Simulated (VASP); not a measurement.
# Electron bands of ZnS, by element

Sphalerite (ZnS) (space group F4̄3m, No. 216), with a = 5.381 Å. Calculated in VASP with the r²SCAN functional (7 × 7 × 7 k-points). The size of the dots shows how much of each state lies on each element, as shares of the weight projected on atoms.

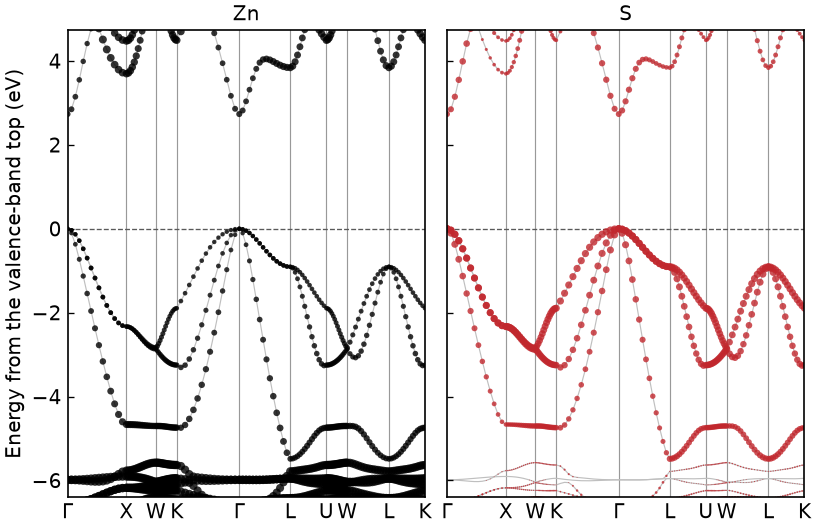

At the valence-band top, at Γ, 73 % of the weight lies on S and 27 % on Zn. At the conduction-band bottom, at Γ, 51 % of the weight lies on Zn and 49 % on S. Both band edges lie at Γ on this path. The smallest gap on the path, 2.73 eV, is a vertical one to within 0.01 eV.

Measured cost: 4.2 min on 2 MPI ranks of AMD EPYC 7R43 (Zen 3), shared host (VASP, SCF and bands, r2SCAN, ZnS, 2 atoms, k-mesh 7×7×7, cutoff 400 eV).
